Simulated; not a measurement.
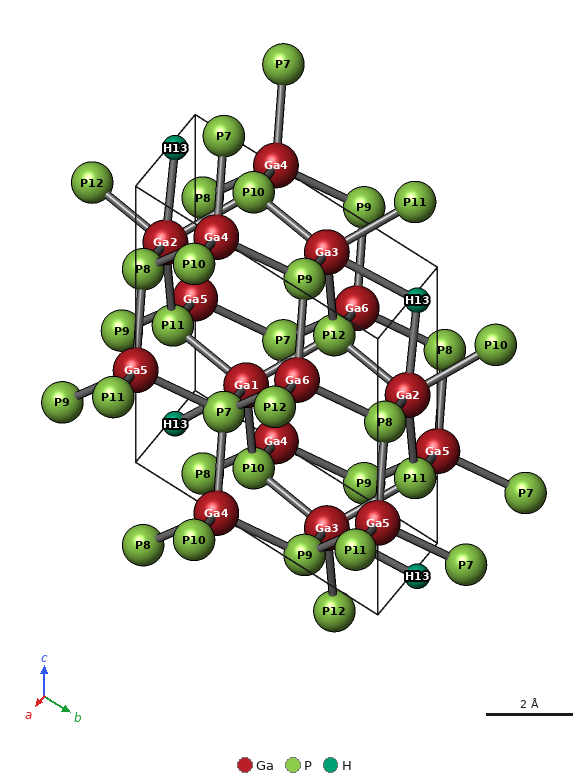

Figure 1. The input geometry (ball-and-stick view of the cell of the calculation, seen slightly off an axis; bonded neighbours outside the cell are drawn too; atoms are numbered from 1 in the order of the input). An atom can appear more than once, as a periodic image.

Ga6P6H (charge −1): geometry relaxation (part 1 of 3)

System: Ga6P6H (defect cell, 13 atoms in the cell, total charge −1).
Method: DFT PBE, scalar-relativistic, plane waves, PAW, no spin polarisation.

The structure derives from a Materials Project entry. It belongs to a series of runs on one base structure; here: H interstitial, charge -1, atoms relaxed. Figures and captions count atoms from 1; the log counts them from 0 in places.

## Input
```yaml
crystal:
  lattice:
    - [0.0, 0.0, 6.3938253833]
    - [-5.8216461941, -3.3611289973, 0.0]
    - [5.8216461941, -3.3611289973, 0.0]
  atoms:
    - { symbol: Ga, position: [0.4999503395, 0.3333333333, 0.3333333333] }
    - { symbol: Ga, position: [0.4999503395, 1.0, 0.6666666667] }
    - { symbol: Ga, position: [0.4999503395, 0.6666666667, 0.0] }
    - { symbol: Ga, position: [0.9999503395, 0.3333333333, 1.0] }
    - { symbol: Ga, position: [0.9999503395, 1.0, 0.3333333333] }
    - { symbol: Ga, position: [0.9999503395, 0.6666666667, 0.6666666667] }
    - { symbol: P, position: [0.8740496605, 0.3333333333, 0.3333333333] }
    - { symbol: P, position: [0.8740496605, 1.0, 0.6666666667] }
    - { symbol: P, position: [0.8740496605, 0.6666666667, 0.0] }
    - { symbol: P, position: [0.3740496605, 0.3333333333, 1.0] }
    - { symbol: P, position: [0.3740496605, 1.0, 0.3333333333] }
    - { symbol: P, position: [0.3740496605, 0.6666666667, 0.6666666667] }
    - { symbol: H, position: [0.4260891623, 0.0216580287, 0.0026898799] }
total_charge: -1
basis:
  ecutwfc: 420
  xc_grid: 2
kpoints:
  mp_grid: { grid: [2, 3, 3], shift: [0.5, 0.0, 0.0] }
hamiltonian:
  xc: pbe
scf:
  occupations: { method: gaussian, width: 0.02 }
output:
  forces: true
  stress: false
  eigenvalues: true
  write_density: true
  write_potential: true
  elf: true
  volumetric_format: npy
relax:
  adjacent_minimum: "off"
  f_tol: 0.02
  max_steps: 60
```

Launch command:
```bash
dft run input.yaml --threads 4 --pin off --max-ram 10240MiB --backend cpu --events-out ev --progress --plain --runs-dir out
```

## The program's output
```
Engine: dft, aarch64-unknown-linux-gnu
Pseudopotentials: kind: paw
Pseudopotential: Ga, paw, valence charge 13, recommended cutoff 420 eV (normal), Ga.paw
Pseudopotential: P, paw, valence charge 5, recommended cutoff 420 eV (normal), P.paw
Pseudopotential: H, paw, valence charge 1, recommended cutoff 420 eV (normal), H.paw
Functional definition: PBE
  parameter kappa = 0.804
  parameter beta = 0.06672455060314922
  exchange = pbe_x(kappa = kappa, mu = beta*pi^2/3)
  correlation = pbe_c(beta = beta)
Crystal: 13 atoms, lattice volume = 250.220 Å³
Basis set: ecut = 420 eV, 4929 PW (Γ), exchange–correlation on 90×90×90 points (8 copies of the dense FFT grid, shifted against one another)
Bands: 68, of which v1, the nominal top of the filled ones, is band 55 counted from 1 (54 counted from 0)
Symmetry: 1 space group operations
Space group: P1 (ITA 1), of the structure as read, at distance tolerance 6.3e-5 Å
k-points: 9 of 18 (time reversal used)
Non-local potential: Ga, projectors of the file, l = 0: 2, l = 1: 2, l = 2: 3, l = 3: 1
Non-local potential: P, projectors of the file, l = 0: 2, l = 1: 2, l = 2: 2
Non-local potential: H, projectors of the file, l = 0: 2, l = 1: 1
PAW form: soft (Blöchl's): semilocal exchange-correlation on the pseudo side does not see the compensation charge
PAW one-centre angular grid: Ga, 590 points (default); XC on 64 Gauss nodes
PAW one-centre angular grid: P, 110 points (default); XC on 64 Gauss nodes
PAW one-centre angular grid: H, 110 points (default); XC on 64 Gauss nodes
Initial density: superposition of atomic densities (neutral atoms scaled as one to the charged cell's electrons: chi_scale 0, normalization atom), corrected by the library's trained network
Initial wavefunctions: pseudopotential atomic-orbital guess
Functional: x = pbe(κ = 0.804, μ = 0.2195149727645171), c = pbe(β = 0.06672455060314922)
SCF iter   1: F=—  HF=-27243.874635 eV  |F-HF|=—  |Δ(HF+E_count)|=         —  Δρ=3.51e-2  dr2=2.66e0  ethr=1.77e-3  ⟨swp⟩=7.7  Hψ=2612  notcnv=0
preconditioner: auto → Resta (q_TF=auto, 2.379 Å⁻¹)  ε∞=4.7  [insulator: Δε(μ)=0.364 eV  Ē_g=12.836 eV  σ=0.020 eV  W_gap=1.00  n_scr=70 (ndim 8)  ℏωp=24.6 eV  f_vac=0.021  D(μ)=0.00/eV (n_scr^D=0)  ε∞_Penn≈4.7]
SCF iter   2: F=—  HF=-27242.990508 eV  |F-HF|=—  |Δ(HF+E_count)|=   8.84e-1  Δρ=8.19e-3  dr2=2.44e-1  ethr=1.77e-3  ⟨swp⟩=2.6  Hψ=1274  notcnv=0  defer=57
SCF iter   3: F=—  HF=-27242.842309 eV  |F-HF|=—  |Δ(HF+E_count)|=   1.48e-1  Δρ=5.42e-3  dr2=8.37e-2  ethr=2.22e-4  ⟨swp⟩=3.1  Hψ=1166  notcnv=0  defer=57
SCF iter   4: F=—  HF=-27242.819675 eV  |F-HF|=—  |Δ(HF+E_count)|=   2.26e-2  Δρ=1.51e-3  dr2=6.46e-3  ethr=7.61e-5  ⟨swp⟩=2.8  Hψ=1142  notcnv=0  defer=57
SCF iter   5: F=—  HF=-27242.824519 eV  |F-HF|=—  |Δ(HF+E_count)|=   4.84e-3  Δρ=4.87e-4  dr2=5.74e-4  ethr=5.87e-6  ⟨swp⟩=2.0  Hψ=1228  notcnv=0  defer=57
SCF iter   6: F=—  HF=-27242.824688 eV  |F-HF|=—  |Δ(HF+E_count)|=   1.69e-4  Δρ=1.14e-4  dr2=4.32e-5  ethr=5.22e-7  ⟨swp⟩=2.0  Hψ=776  notcnv=0  defer=57
SCF iter   7: F=-27242.824730 eV  HF=-27242.824729 eV  |F-HF|=3.68e-7  |Δ(HF+E_count)|=   4.16e-5  Δρ=4.82e-5  dr2=8.90e-6  ethr=9.09e-9  ⟨swp⟩=20.1  Hψ=6725  notcnv=0
SCF 1 converged in 7 iterations: F = -27242.824730 eV  dr2 = 8.90e-6
  greatest PAW one-centre occupation: 0.995 electrons in one spin orbital (limit 2), on the Ga atom at site 0 (counted from 0), in its partial waves of l = 2
relax step   1: F+E_penalty+E_count = -27242.82472978 eV  Δ(F+E_penalty+E_count) = +0.000e0 eV  max|allowed force component| = 5.660e-1 eV/Å  Δτ_max = 0.0000 Å  (7 SCF iters, dr2 threshold 1.00e-5 eV, accepted)
Initial density: handed on by an earlier stage of this run
Initial wavefunctions: those handed on with the density
iter 1 solved again at ethr=5.01e-5 eV; its pass at ethr=3.10e-3 eV (dr2=5.51e-2 eV) is discarded
SCF iter   1: F=—  HF=-27242.983354 eV  |F-HF|=—  |Δ(HF+E_count)|=         —  Δρ=4.93e-3  dr2=5.53e-2  ethr=5.01e-5  ⟨swp⟩=2.7  Hψ=2326  notcnv=0  defer=58
preconditioner: auto → Resta (q_TF=auto, 2.379 Å⁻¹)  ε∞=4.2  [insulator: Δε(μ)=0.256 eV  Ē_g=13.751 eV  σ=0.020 eV  W_gap=1.00  n_scr=70 (ndim 8)  ℏωp=24.6 eV  f_vac=0.016  D(μ)=0.00/eV (n_scr^D=0)  ε∞_Penn≈4.2]
SCF iter   2: F=—  HF=-27242.973434 eV  |F-HF|=—  |Δ(HF+E_count)|=   9.92e-3  Δρ=2.70e-3  dr2=1.66e-2  ethr=5.01e-5  ⟨swp⟩=2.2  Hψ=704  notcnv=0  defer=58
SCF iter   3: F=—  HF=-27242.969673 eV  |F-HF|=—  |Δ(HF+E_count)|=   3.76e-3  Δρ=3.37e-4  dr2=2.74e-4  ethr=1.51e-5  ⟨swp⟩=2.2  Hψ=826  notcnv=0  defer=58
SCF iter   4: F=—  HF=-27242.969663 eV  |F-HF|=—  |Δ(HF+E_count)|=   1.09e-5  Δρ=1.73e-4  dr2=7.23e-5  ethr=2.49e-7  ⟨swp⟩=2.8  Hψ=956  notcnv=0  defer=58
SCF iter   5: F=-27242.969640 eV  HF=-27242.969633 eV  |F-HF|=6.85e-6  |Δ(HF+E_count)|=   2.91e-5  Δρ=6.00e-5  dr2=1.12e-5  ethr=1.82e-8  ⟨swp⟩=20.2  Hψ=7202  notcnv=0
SCF 2 converged in 5 iterations: F = -27242.969640 eV  dr2 = 1.12e-5
  greatest PAW one-centre occupation: 0.995 electrons in one spin orbital (limit 2), on the Ga atom at site 2 (counted from 0), in its partial waves of l = 2
relax step   2: F+E_penalty+E_count = -27242.96964034 eV  Δ(F+E_penalty+E_count) = -1.449e-1 eV  max|allowed force component| = 3.447e-1 eV/Å  Δτ_max = 0.1627 Å  (5 SCF iters, dr2 threshold 2.00e-5 eV, accepted)
SCF iter   1: F=—  HF=-27243.190679 eV  |F-HF|=—  |Δ(HF+E_count)|=         —  Δρ=6.54e-3  dr2=1.07e-1  ethr=8.10e-4  ⟨swp⟩=5.0  Hψ=1481  notcnv=0  defer=41
preconditioner: auto → Resta (q_TF=auto, 2.379 Å⁻¹)  ε∞=4.2  [insulator: Δε(μ)=0.467 eV  Ē_g=13.758 eV  σ=0.020 eV  W_gap=1.00  n_scr=70 (ndim 8)  ℏωp=24.6 eV  f_vac=0.018  D(μ)=0.00/eV (n_scr^D=0)  ε∞_Penn≈4.2]
SCF iter   2: F=—  HF=-27243.169009 eV  |F-HF|=—  |Δ(HF+E_count)|=   2.17e-2  Δρ=3.56e-3  dr2=3.24e-2  ethr=9.69e-5  ⟨swp⟩=2.0  Hψ=875  notcnv=0  defer=63
SCF iter   3: F=—  HF=-27243.160838 eV  |F-HF|=—  |Δ(HF+E_count)|=   8.17e-3  Δρ=4.53e-4  dr2=5.47e-4  ethr=2.95e-5  ⟨swp⟩=3.0  Hψ=803  notcnv=0  defer=63
SCF iter   4: F=—  HF=-27243.160721 eV  |F-HF|=—  |Δ(HF+E_count)|=   1.18e-4  Δρ=2.40e-4  dr2=1.46e-4  ethr=4.97e-7  ⟨swp⟩=2.9  Hψ=1041  notcnv=0  defer=63
SCF iter   5: F=—  HF=-27243.160691 eV  |F-HF|=—  |Δ(HF+E_count)|=   2.97e-5  Δρ=8.47e-5  dr2=2.37e-5  ethr=1.33e-7  ⟨swp⟩=2.0  Hψ=909  notcnv=0  defer=63
SCF iter   6: F=-27243.160713 eV  HF=-27243.160711 eV  |F-HF|=2.14e-6  |Δ(HF+E_count)|=   2.02e-5  Δρ=2.33e-5  dr2=2.29e-6  ethr=6.75e-9  ⟨swp⟩=19.6  Hψ=6049  notcnv=0
SCF 3 converged in 6 iterations: F = -27243.160713 eV  dr2 = 2.29e-6
relax step   3: F+E_penalty+E_count = -27243.16071314 eV  Δ(F+E_penalty+E_count) = -1.911e-1 eV  max|allowed force component| = 6.268e-1 eV/Å  Δτ_max = 0.1978 Å  (6 SCF iters, dr2 threshold 7.43e-6 eV, accepted)
SCF iter   1: F=—  HF=-27243.384265 eV  |F-HF|=—  |Δ(HF+E_count)|=         —  Δρ=5.74e-3  dr2=7.96e-2  ethr=7.76e-4  ⟨swp⟩=5.0  Hψ=1481  notcnv=0  defer=47
preconditioner: auto → Resta (q_TF=auto, 2.379 Å⁻¹)  ε∞=4.2  [insulator: Δε(μ)=0.651 eV  Ē_g=13.764 eV  σ=0.020 eV  W_gap=1.00  n_scr=70 (ndim 8)  ℏωp=24.6 eV  f_vac=0.019  D(μ)=0.00/eV (n_scr^D=0)  ε∞_Penn≈4.2]
SCF iter   2: F=—  HF=-27243.368407 eV  |F-HF|=—  |Δ(HF+E_count)|=   1.59e-2  Δρ=3.10e-3  dr2=2.38e-2  ethr=7.24e-5  ⟨swp⟩=2.0  Hψ=876  notcnv=0  defer=67
SCF iter   3: F=—  HF=-27243.362274 eV  |F-HF|=—  |Δ(HF+E_count)|=   6.13e-3  Δρ=3.67e-4  dr2=3.33e-4  ethr=2.16e-5  ⟨swp⟩=2.3  Hψ=785  notcnv=0  defer=67
SCF iter   4: F=—  HF=-27243.362242 eV  |F-HF|=—  |Δ(HF+E_count)|=   3.21e-5  Δρ=1.87e-4  dr2=8.30e-5  ethr=9.09e-8  ⟨swp⟩=18.7  Hψ=6559  notcnv=0
SCF iter   5: F=-27243.362233 eV  HF=-27243.362223 eV  |F-HF|=1.06e-5  |Δ(HF+E_count)|=   1.92e-5  Δρ=6.58e-5  dr2=1.23e-5  ethr=7.55e-8  ⟨swp⟩=15.7  Hψ=6816  notcnv=0
SCF 4 converged in 5 iterations: F = -27243.362233 eV  dr2 = 1.23e-5
relax step   4: F+E_penalty+E_count = -27243.36223331 eV  Δ(F+E_penalty+E_count) = -2.015e-1 eV  max|allowed force component| = 6.662e-1 eV/Å  Δτ_max = 0.1951 Å  (5 SCF iters, dr2 threshold 1.00e-4 eV, accepted)
SCF iter   1: F=—  HF=-27243.573799 eV  |F-HF|=—  |Δ(HF+E_count)|=         —  Δρ=5.16e-3  dr2=5.88e-2  ethr=5.51e-4  ⟨swp⟩=4.9  Hψ=1221  notcnv=0  defer=67
preconditioner: auto → Resta (q_TF=auto, 2.379 Å⁻¹)  ε∞=4.2  [insulator: Δε(μ)=0.797 eV  Ē_g=13.781 eV  σ=0.020 eV  W_gap=1.00  n_scr=70 (ndim 8)  ℏωp=24.6 eV  f_vac=0.020  D(μ)=0.00/eV (n_scr^D=0)  ε∞_Penn≈4.2]
SCF iter   2: F=—  HF=-27243.562846 eV  |F-HF|=—  |Δ(HF+E_count)|=   1.10e-2  Δρ=2.82e-3  dr2=1.81e-2  ethr=5.35e-5  ⟨swp⟩=2.0  Hψ=879  notcnv=0  defer=67
SCF iter   3: F=—  HF=-27243.558270 eV  |F-HF|=—  |Δ(HF+E_count)|=   4.58e-3  Δρ=2.69e-4  dr2=1.72e-4  ethr=1.65e-5  ⟨swp⟩=2.1  Hψ=778  notcnv=0  defer=67
SCF iter   4: F=—  HF=-27243.558303 eV  |F-HF|=—  |Δ(HF+E_count)|=   3.24e-5  Δρ=1.37e-4  dr2=3.67e-5  ethr=9.09e-8  ⟨swp⟩=19.6  Hψ=6371  notcnv=0
SCF iter   5: F=-27243.558288 eV  HF=-27243.558286 eV  |F-HF|=2.20e-6  |Δ(HF+E_count)|=   1.72e-5  Δρ=5.09e-5  dr2=5.10e-6  ethr=3.34e-8  ⟨swp⟩=15.1  Hψ=6735  notcnv=0
SCF 5 converged in 5 iterations: F = -27243.558288 eV  dr2 = 5.10e-6
relax step   5: F+E_penalty+E_count = -27243.55828776 eV  Δ(F+E_penalty+E_count) = -1.961e-1 eV  max|allowed force component| = 6.857e-1 eV/Å  Δτ_max = 0.1964 Å  (5 SCF iters, dr2 threshold 1.00e-4 eV, accepted)
SCF iter   1: F=—  HF=-27243.770049 eV  |F-HF|=—  |Δ(HF+E_count)|=         —  Δρ=5.39e-3  dr2=6.18e-2  ethr=5.48e-4  ⟨swp⟩=4.7  Hψ=1217  notcnv=0  defer=67
preconditioner: auto → Resta (q_TF=auto, 2.379 Å⁻¹)  ε∞=4.2  [insulator: Δε(μ)=0.889 eV  Ē_g=13.794 eV  σ=0.020 eV  W_gap=1.00  n_scr=70 (ndim 8)  ℏωp=24.6 eV  f_vac=0.019  D(μ)=0.00/eV (n_scr^D=0)  ε∞_Penn≈4.2]
SCF iter   2: F=—  HF=-27243.759471 eV  |F-HF|=—  |Δ(HF+E_count)|=   1.06e-2  Δρ=2.97e-3  dr2=1.94e-2  ethr=5.62e-5  ⟨swp⟩=2.0  Hψ=875  notcnv=0  defer=67
SCF iter   3: F=—  HF=-27243.754967 eV  |F-HF|=—  |Δ(HF+E_count)|=   4.50e-3  Δρ=2.95e-4  dr2=2.33e-4  ethr=1.77e-5  ⟨swp⟩=2.0  Hψ=762  notcnv=0  defer=67
SCF iter   4: F=—  HF=-27243.755023 eV  |F-HF|=—  |Δ(HF+E_count)|=   5.60e-5  Δρ=1.20e-4  dr2=2.94e-5  ethr=9.09e-8  ⟨swp⟩=19.6  Hψ=6614  notcnv=0
SCF iter   5: F=-27243.755011 eV  HF=-27243.755015 eV  |F-HF|=4.72e-6  |Δ(HF+E_count)|=   7.57e-6  Δρ=5.60e-5  dr2=5.80e-6  ethr=2.67e-8  ⟨swp⟩=13.4  Hψ=5945  notcnv=0
SCF 6 converged in 5 iterations: F = -27243.755011 eV  dr2 = 5.80e-6
relax step   6: F+E_penalty+E_count = -27243.75501055 eV  Δ(F+E_penalty+E_count) = -1.967e-1 eV  max|allowed force component| = 5.307e-1 eV/Å  Δτ_max = 0.2000 Å  (5 SCF iters, dr2 threshold 1.00e-4 eV, accepted)
SCF iter   1: F=—  HF=-27243.930546 eV  |F-HF|=—  |Δ(HF+E_count)|=         —  Δρ=5.50e-3  dr2=5.95e-2  ethr=6.42e-4  ⟨swp⟩=5.0  Hψ=1311  notcnv=0  defer=63
preconditioner: auto → Resta (q_TF=auto, 2.379 Å⁻¹)  ε∞=4.2  [insulator: Δε(μ)=1.063 eV  Ē_g=13.804 eV  σ=0.020 eV  W_gap=1.00  n_scr=70 (ndim 8)  ℏωp=24.6 eV  f_vac=0.019  D(μ)=0.00/eV (n_scr^D=0)  ε∞_Penn≈4.2]
SCF iter   2: F=—  HF=-27243.921077 eV  |F-HF|=—  |Δ(HF+E_count)|=   9.47e-3  Δρ=3.09e-3  dr2=1.97e-2  ethr=5.41e-5  ⟨swp⟩=2.0  Hψ=893  notcnv=0  defer=63
SCF iter   3: F=—  HF=-27243.916900 eV  |F-HF|=—  |Δ(HF+E_count)|=   4.18e-3  Δρ=2.81e-4  dr2=1.95e-4  ethr=1.79e-5  ⟨swp⟩=2.0  Hψ=774  notcnv=0  defer=63
SCF iter   4: F=—  HF=-27243.916966 eV  |F-HF|=—  |Δ(HF+E_count)|=   6.67e-5  Δρ=1.53e-4  dr2=4.68e-5  ethr=9.09e-8  ⟨swp⟩=19.1  Hψ=6498  notcnv=0
SCF iter   5: F=-27243.916947 eV  HF=-27243.916945 eV  |F-HF|=1.61e-6  |Δ(HF+E_count)|=   2.10e-5  Δρ=5.04e-5  dr2=5.59e-6  ethr=4.26e-8  ⟨swp⟩=14.4  Hψ=5986  notcnv=0
SCF 7 converged in 5 iterations: F = -27243.916947 eV  dr2 = 5.59e-6
relax step   7: F+E_penalty+E_count = -27243.91694685 eV  Δ(F+E_penalty+E_count) = -1.619e-1 eV  max|allowed force component| = 3.864e-1 eV/Å  Δτ_max = 0.2000 Å  (5 SCF iters, dr2 threshold 1.00e-4 eV, accepted)
```

Cost: a run of the PBE relaxation behind this (13 atoms in its input) took 51 s on 4 threads of Arm Neoverse V2, with a peak memory of 0.69 GiB. The host was shared, and the program was a development build.
